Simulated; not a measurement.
# Charge states of H_i in Ga₂S₃

An H interstitial, placed at a bond centre next to S (H_i) in Ga₂S₃ (Cc), in a supercell of 80 atoms. The total energies were computed with r²SCAN, at geometries from PBEsol. Formation energies are given with chemical potentials of the pure elements. The solid line is the lowest formation energy, dotted lines continue each charge state, and the slope is the charge.

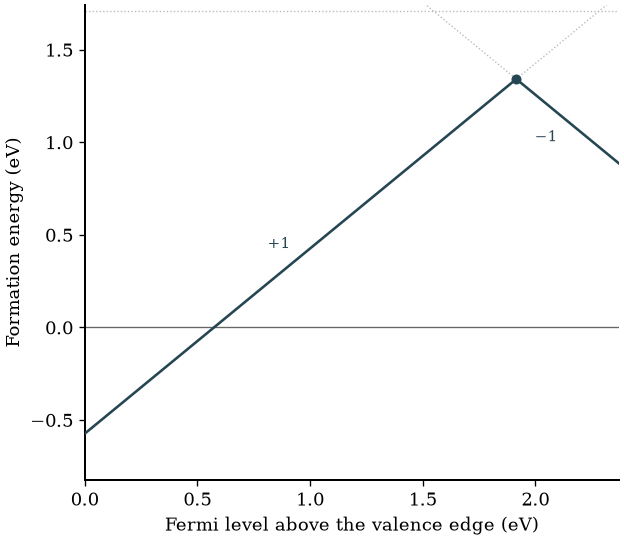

From the valence edge to the conduction edge the lowest charge state goes +1 → −1. The transition level is ε(+1/−1) = 1.92 eV above the valence edge. 0 is never the lowest state: the defect goes from +1 straight to −1, which is called negative-U behaviour. The formation energy is negative below about 0.6 eV; the crystal would take up the defect until the Fermi level leaves that range.

Charge states from +1 to −1 were run. Only this site was run; in some charge states another one may be lower. Charged states carry corrections for the periodic images and the potential's zero, of up to 0.19 eV. The gap is 2.37 eV in r²SCAN, as a rule still less than the measured one. H is taken from the pure element. If one of its compounds is more stable under these conditions, the defect costs more, by the same amount in every charge state.

Wall times in the study that this comes from, which may hold more runs than are used here, all on 4 threads of Arm Neoverse V2, shared host:

| run | level | formula | atoms | charge | k-mesh | cutoff | wall time |
| --- | --- | --- | --- | --- | --- | --- | --- |
| SCF | r2SCAN | Ga32HS48 | 81 | -1 | 1×1×1 | 500 eV | 95 s |
| SCF | r2SCAN, spin-polarised | Ga32HS48 | 81 | 0 | 1×1×1 | 500 eV | 4.1 min |
| SCF | r2SCAN | Ga32HS48 | 81 | +1 | 1×1×1 | 500 eV | 98 s |
| SCF and bands | r2SCAN | Ga2S3 | 10 | 0 | 2×2×2 | 500 eV | 77 s |
| place-levels (post-processing) | r2SCAN | Ga32HS48 | 81 | 0 | – | – | 0.15 s |

Each time is that of one step. Some steps read the files of earlier runs, which need not all be listed here.
